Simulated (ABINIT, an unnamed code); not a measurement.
## RbCaH3 (Pm-3m): the gap against temperature

How much does zero-point motion change the gap of RbCaH3 (Pm-3m)?

Main program and level: ABINIT 10.8.3; DFT LDA, scalar-relativistic, plane waves, PseudoDojo norm-conserving pseudopotentials.

## 1. The structure

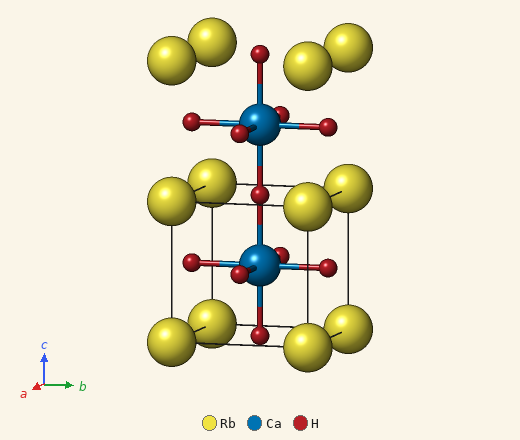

The starting structure, seen slightly off an axis (rubidium yellow, calcium blue, hydrogen red). 1×1×2 cells are drawn. Some periodic images of atoms are drawn too.

## 2. A first look

A first run with smearing and empty bands tells whether the crystal has a gap, which decides between fixed occupations and smearing later on.

Input file probe.abi:

```
# ground state
tolvrs 1.0d-08
prtden 1
prtwf 1
prtpot 1

# basis, mesh and filling
ecut 31.0
ngkpt 4 4 4
nshiftk 1
shiftk 0.0 0.0 0.0
istwfk *1
occopt 7
tsmear 0.005
nband 18
nstep 100
diemac 9.0
prtebands 0
prtgsr 0
useylm 1

# cell and atoms
acell 3*1.0 Angstrom
rprim 
    4.547 0.0 0.0
    0.0 4.547 0.0
    0.0 0.0 4.547
ntypat 3
znucl 37 20 1
natom 5
typat 1 2 3 3 3
xred 
    0.0 0.0 0.0
    0.5 0.5 0.5
    0.0 0.5 0.5
    0.5 0.0 0.5
    0.5 0.5 0.0
pp_dirpath "./pseudo"
pseudos "Rb.upf, Ca.upf, H.upf"
```

On the command line:

```console
$ OMP_NUM_THREADS=1 mpirun -n 4 abinit probe.abi > probe.log
```

Numbers of over 12 decimals in the logs are rounded to 6 here.

probe.abo, the main output file:

```text
[banners, grids, parts of the stress and lines that vanish by symmetry left out]
- input  file    -> probe.abi
- output file    -> probe.abo
- root for input  files -> probei
[...]
Symmetries : space group Pm -3 m (#221); Bravais cP (primitive cubic)
[...]
mpw =        5248          nfft =       91125          nkpt =          10
[...]
== DATASET  1 ==================================================================
[...]
cutoff_energies: {ecut:  31.0, pawecutdg:  -1.0, }
[...]
ETOT  1  -67.509000659329    -6.751E+01 5.193E-02 2.507E+02
 ETOT  2  -67.577380520613    -6.838E-02 1.247E-02 2.139E+01
 ETOT  3  -67.579649248911    -2.269E-03 1.874E-03 2.901E+00
 ETOT  4  -67.579809660289    -1.604E-04 1.714E-03 7.205E-02
 ETOT  5  -67.579818540883    -8.881E-06 1.008E-03 2.155E-03
 ETOT  6  -67.579818811556    -2.707E-07 2.902E-03 1.205E-04
 ETOT  7  -67.579818825312    -1.376E-08 6.768E-04 1.456E-06
 ETOT  8  -67.579818825479    -1.664E-10 1.591E-03 6.641E-09
 At SCF step    8       vres2   =  6.64E-09 < tolvrs=  1.00E-08 =>converged.
[...]
sigma(1 1)=  8.51544445E-05  sigma(3 2)=  0.00000000E+00
  sigma(2 2)=  8.51544445E-05  sigma(3 1)=  0.00000000E+00
  sigma(3 3)=  8.51544445E-05  sigma(2 1)=  0.00000000E+00
[...]
convergence: {deltae: -1.664E-10, res2:  6.641E-09, residm:  1.591E-03, diffor: null, }
etotal    :  -6.75798188E+01
[...]
sigma(1 1)=  8.51544445E-05  sigma(3 2)=  0.00000000E+00
  sigma(2 2)=  8.51544445E-05  sigma(3 1)=  0.00000000E+00
  sigma(3 3)=  8.51544445E-05  sigma(2 1)=  0.00000000E+00
[...]
- sigma(1 1)=  2.50533025E+00  sigma(3 2)=  0.00000000E+00
- sigma(2 2)=  2.50533025E+00  sigma(3 1)=  0.00000000E+00
- sigma(3 3)=  2.50533025E+00  sigma(2 1)=  0.00000000E+00
[...]
fcart     -0.0000000000E+00 -0.0000000000E+00 -0.0000000000E+00
           strten      8.5154444455E-05  8.5154444455E-05  8.5154444455E-05
================================================================================

[key lines of the parts left out:]
pressure_GPa:  -2.5053E+00
```

It took 9.1 s on 4 MPI ranks of Arm Neoverse V2, shared host; 36 s of CPU time.

This step gave:

| Property | Result |
| --- | --- |
| volume per atom | 18.80 Å³ |
| pressure | -2.505 GPa |
| gap on the k-mesh | 2.932 eV |

A gap of 2.9 eV opens on this mesh, so the crystal is taken as an insulator; the printed pressure holds the stress of the finite basis too.

## 3. Relaxation

The harmonic expansion needs vanishing forces, and a free crystal bears no stress, so cell and atoms are brought to rest. Stress is more sensitive to the basis than forces are: the last 3 Ha under the cutoff are smoothed with ecutsm, and the cutoff is raised above that of the later runs.

Input file relax.abi:

```
# relaxation
ionmov 2
optcell 2
dilatmx 1.08
ntime 40
tolmxf 1.0d-05
tolvrs 1.0d-14
prtwf 0
prtden 0
chksymtnons 0

# basis, mesh and filling
ecut 39.0
ecutsm 3.0
ngkpt 4 4 4
nshiftk 1
shiftk 0.0 0.0 0.0
istwfk *1
occopt 1
nband 11
nstep 100
diemac 9.0
prtebands 0
prtgsr 0
useylm 1

# cell and atoms
acell 3*1.0 Angstrom
rprim 
    4.547 0.0 0.0
    0.0 4.547 0.0
    0.0 0.0 4.547
ntypat 3
znucl 37 20 1
natom 5
typat 1 2 3 3 3
xred 
    0.0 0.0 0.0
    0.5 0.5 0.5
    0.0 0.5 0.5
    0.5 0.0 0.5
    0.5 0.5 0.0
pp_dirpath "./pseudo"
pseudos "Rb.upf, Ca.upf, H.upf"
```

On the command line:

```console
$ OMP_NUM_THREADS=1 mpirun -n 4 abinit relax.abi > relax.log
```

relax.abo, the main output file:

```text
[banners, grids, parts of the stress and lines that vanish by symmetry left out]
- input  file    -> relax.abi
- output file    -> relax.abo
- root for input  files -> relaxi
[...]
Symmetries : space group Pm -3 m (#221); Bravais cP (primitive cubic)
[...]
mpw =        9332          nfft =      157464          nkpt =          10
[...]
== DATASET  1 ==================================================================
[...]
cutoff_energies: {ecut:  39.0, pawecutdg:  -1.0, }
[...]
ETOT  1  -67.481457504460    -6.748E+01 1.625E-01 3.611E+02
 ETOT  2  -67.578763617121    -9.731E-02 5.725E-04 3.546E+01
 ETOT  3  -67.579904002877    -1.140E-03 4.364E-05 3.689E+00
 ETOT  4  -67.580035334318    -1.313E-04 6.378E-06 3.232E-02
 ETOT  5  -67.580039282765    -3.948E-06 4.836E-07 3.568E-03
[...]
At SCF step   15       vres2   =  4.33E-15 < tolvrs=  1.00E-14 =>converged.
[...]
sigma(1 1)=  8.20868744E-05  sigma(3 2)=  0.00000000E+00
  sigma(2 2)=  8.20868744E-05  sigma(3 1)=  0.00000000E+00
  sigma(3 3)=  8.20868744E-05  sigma(2 1)=  0.00000000E+00
[...]
convergence: {deltae:  1.563E-13, res2:  4.326E-15, residm:  3.928E-17, diffor: null, }
etotal    :  -6.75800400E+01
[...]
ETOT  1  -67.580076493282    -6.758E+01 2.972E-03 4.568E+00
[...]
At SCF step   13       vres2   =  9.37E-16 < tolvrs=  1.00E-14 =>converged.
[...]
sigma(1 1)=  7.71063681E-05  sigma(3 2)=  0.00000000E+00
  sigma(2 2)=  7.71063681E-05  sigma(3 1)=  0.00000000E+00
  sigma(3 3)=  7.71063681E-05  sigma(2 1)=  0.00000000E+00
[...]
convergence: {deltae:  4.107E-12, res2:  9.372E-16, residm:  5.933E-18, diffor: null, }
etotal    :  -6.75804123E+01
[...]
ETOT  1  -67.495254962206    -6.750E+01 1.533E-02 1.046E+03
[...]
At SCF step   15       vres2   =  1.36E-15 < tolvrs=  1.00E-14 =>converged.
[...]
sigma(1 1)= -1.09195412E-05  sigma(3 2)=  0.00000000E+00
  sigma(2 2)= -1.09195412E-05  sigma(3 1)=  0.00000000E+00
  sigma(3 3)= -1.09195412E-05  sigma(2 1)=  0.00000000E+00
[...]
convergence: {deltae: -5.215E-12, res2:  1.365E-15, residm:  6.907E-18, diffor: null, }
etotal    :  -6.75827013E+01
[...]
ETOT  1  -67.581948900080    -6.758E+01 2.327E-07 1.153E+01
[...]
At SCF step   13       vres2   =  1.37E-15 < tolvrs=  1.00E-14 =>converged.
[...]
sigma(1 1)=  1.07949552E-06  sigma(3 2)=  0.00000000E+00
  sigma(2 2)=  1.07949552E-06  sigma(3 1)=  0.00000000E+00
  sigma(3 3)=  1.07949552E-06  sigma(2 1)=  0.00000000E+00
[...]
convergence: {deltae: -9.805E-13, res2:  1.371E-15, residm:  1.156E-17, diffor: null, }
etotal    :  -6.75827345E+01
[...]
ETOT  1  -67.582728214422    -6.758E+01 4.136E-08 9.590E-02
[...]
ETOT 11  -67.582734849429     5.841E-12 1.011E-17 1.746E-14
 ETOT 12  -67.582734849429     4.832E-13 1.180E-18 3.977E-16
 At SCF step   12       vres2   =  3.98E-16 < tolvrs=  1.00E-14 =>converged.
[...]
sigma(1 1)=  1.20650564E-08  sigma(3 2)=  0.00000000E+00
  sigma(2 2)=  1.20650564E-08  sigma(3 1)=  0.00000000E+00
  sigma(3 3)=  1.20650564E-08  sigma(2 1)=  0.00000000E+00
[...]
convergence: {deltae:  4.832E-13, res2:  3.977E-16, residm:  1.180E-18, diffor: null, }
etotal    :  -6.75827348E+01
[...]
At Broyd/MD step   5, gradients are converged :
[...]
sigma(1 1)=  1.20650564E-08  sigma(3 2)=  0.00000000E+00
  sigma(2 2)=  1.20650564E-08  sigma(3 1)=  0.00000000E+00
  sigma(3 3)=  1.20650564E-08  sigma(2 1)=  0.00000000E+00
[...]
- sigma(1 1)=  3.54966215E-04  sigma(3 2)=  0.00000000E+00
- sigma(2 2)=  3.54966215E-04  sigma(3 1)=  0.00000000E+00
- sigma(3 3)=  3.54966215E-04  sigma(2 1)=  0.00000000E+00
[...]
fcart     -0.0000000000E+00 -0.0000000000E+00 -0.0000000000E+00
           strten      1.2065056421E-08  1.2065056420E-08  1.2065056421E-08
================================================================================

[key lines of the parts left out:]
pressure_GPa:  -3.5497E-04
Total energy (etotal) [Ha]= -6.75827348494287E+01
```

Run time: 54 s. Hardware: 4 MPI ranks; 3.6 min of CPU time.

The steps of the relaxation:

```tsv
step	energy less that of the first step (eV)	largest force (eV/Å)	volume (Å³)
1	0.0000	0.0000	94.01
2	-0.0101	0.0000	93.32
3	-0.0724	0.0000	84.11
4	-0.0733	0.0000	85.12
5	-0.0733	0.0000	85.02
```

```tsv
conventional cell, symmetrised	before	after	change
a (Å)	4.547	4.397	-3.3 %
b (Å)	4.547	4.397	-3.3 %
c (Å)	4.547	4.397	-3.3 %
volume (Å³/atom)	18.80	17.00	-9.6 %
```

Numbers from this step:

```
volume per atom : 17.00 Å³
pressure        : -3.55e-4 GPa
```

The volume changes by -9.6 % in this run and stands -9.6 % from the first cell.

## 4. Self-consistent run for the response

First-order wavefunctions inherit every error of the ground state, hence the very tight tolvrs.

Input file gs.abi:

```
# ground state
tolvrs 1.0d-16
prtden 1
prtwf 1
prtpot 1

# basis, mesh and filling
ecut 31.0
ngkpt 4 4 4
nshiftk 1
shiftk 0.0 0.0 0.0
istwfk *1
occopt 1
nband 11
nstep 100
diemac 9.0
prtebands 0
prtgsr 0
useylm 1

# cell and atoms
acell 3*1.0 Angstrom
rprim 
    4.397240053 0.0 0.0
    0.0 4.397240053 0.0
    0.0 0.0 4.397240053
ntypat 3
znucl 37 20 1
natom 5
typat 1 2 3 3 3
xred 
    0.0 0.0 0.0
    0.5 0.5 0.5
    0.0 0.5 0.5
    0.5 0.0 0.5
    0.5 0.5 0.0
pp_dirpath "./pseudo"
pseudos "Rb.upf, Ca.upf, H.upf"
```

On the command line:

```console
$ OMP_NUM_THREADS=1 mpirun -n 4 abinit gs.abi > gs.log
```

gs.abo, the main output file:

```text
[banners, grids, parts of the stress and lines that vanish by symmetry left out]
- input  file    -> gs.abi
- output file    -> gs.abo
- root for input  files -> gsi
[...]
Symmetries : space group Pm -3 m (#221); Bravais cP (primitive cubic)
[...]
mpw =        4748          nfft =       91125          nkpt =          10
[...]
== DATASET  1 ==================================================================
[...]
cutoff_energies: {ecut:  31.0, pawecutdg:  -1.0, }
[...]
ETOT  1  -67.484822589990    -6.748E+01 1.181E-01 2.430E+02
 ETOT  2  -67.580956803151    -9.613E-02 7.573E-04 2.456E+01
 ETOT  3  -67.582361627779    -1.405E-03 7.314E-05 2.082E+00
 ETOT  4  -67.582499819818    -1.382E-04 7.829E-06 2.790E-02
 ETOT  5  -67.582506054381    -6.235E-06 8.742E-07 2.595E-03
[...]
ETOT 15  -67.582506839960     4.533E-12 2.243E-17 5.200E-15
 ETOT 16  -67.582506839962    -2.260E-12 2.351E-18 4.828E-17
 At SCF step   16       vres2   =  4.83E-17 < tolvrs=  1.00E-16 =>converged.
[...]
sigma(1 1)=  3.46303369E-06  sigma(3 2)=  0.00000000E+00
  sigma(2 2)=  3.46303369E-06  sigma(3 1)=  0.00000000E+00
  sigma(3 3)=  3.46303369E-06  sigma(2 1)=  0.00000000E+00
[...]
convergence: {deltae: -2.260E-12, res2:  4.828E-17, residm:  2.351E-18, diffor: null, }
etotal    :  -6.75825068E+01
[...]
sigma(1 1)=  3.46303369E-06  sigma(3 2)=  0.00000000E+00
  sigma(2 2)=  3.46303369E-06  sigma(3 1)=  0.00000000E+00
  sigma(3 3)=  3.46303369E-06  sigma(2 1)=  0.00000000E+00
[...]
- sigma(1 1)=  1.01885969E-01  sigma(3 2)=  0.00000000E+00
- sigma(2 2)=  1.01885969E-01  sigma(3 1)=  0.00000000E+00
- sigma(3 3)=  1.01885969E-01  sigma(2 1)=  0.00000000E+00
[...]
fcart     -0.0000000000E+00 -0.0000000000E+00 -0.0000000000E+00
           strten      3.4630336856E-06  3.4630336856E-06  3.4630336856E-06
================================================================================

[key lines of the parts left out:]
pressure_GPa:  -1.0189E-01
```

It took 9.4 s on 4 MPI ranks.

Numbers from this step:

```yaml
pressure: -0.1019 GPa
```

The cell stands at -0.10 GPa: the relaxation ran with a smoothed and higher cutoff, and the difference is a stress of the finite basis.

## 5. The gap at rest

Empty bands on the ground state's density check that the gap assumed so far is there in this cell.

Input file gap.abi:

```
# empty bands on the ground state's density
iscf -2
getden_filepath "gso_DEN"
tolwfr 1.0d-12
nbdbuf 2
prtwf 0

# basis, mesh and filling
ecut 31.0
ngkpt 4 4 4
nshiftk 1
shiftk 0.0 0.0 0.0
istwfk *1
occopt 1
nband 15
nstep 100
diemac 9.0
prtebands 0
prtgsr 0
useylm 1

# cell and atoms
acell 3*1.0 Angstrom
rprim 
    4.397240053 0.0 0.0
    0.0 4.397240053 0.0
    0.0 0.0 4.397240053
ntypat 3
znucl 37 20 1
natom 5
typat 1 2 3 3 3
xred 
    0.0 0.0 0.0
    0.5 0.5 0.5
    0.0 0.5 0.5
    0.5 0.0 0.5
    0.5 0.5 0.0
pp_dirpath "./pseudo"
pseudos "Rb.upf, Ca.upf, H.upf"
```

On the command line:

```console
$ OMP_NUM_THREADS=1 mpirun -n 4 abinit gap.abi > gap.log
```

gap.abo, the main output file:

```text
[banners, grids, parts of the stress and lines that vanish by symmetry left out]
- input  file    -> gap.abi
- output file    -> gap.abo
- root for input  files -> gapi
[...]
Symmetries : space group Pm -3 m (#221); Bravais cP (primitive cubic)
[...]
mpw =        4748          nfft =       91125          nkpt =          10
[...]
== DATASET  1 ==================================================================
[...]
cutoff_energies: {ecut:  31.0, pawecutdg:  -1.0, }
[...]
-outvars: echo values of variables after computation
            acell      1.8897261259E+00  1.8897261259E+00  1.8897261259E+00 Bohr
================================================================================
```

Wall time 11 s (4 MPI ranks).

Read from the output:

* gap on the k-mesh: 2.829 eV

In this cell the gap on the mesh is 2.8 eV, direct, so fixed occupations hold.

[end of part 1 of 6]

[Host names and launcher messages were left out of these logs when they were recorded.]

[Logs are printed without paths, hosts, clocks, repeated set-up lines and the standing remarks that a program may print on its own settings, such as how far it seeks lower states.]

[Hosts, paths, dates, database ids (printed as entryN), source tags and the programs' standing remarks are cut or masked in the printed files.]
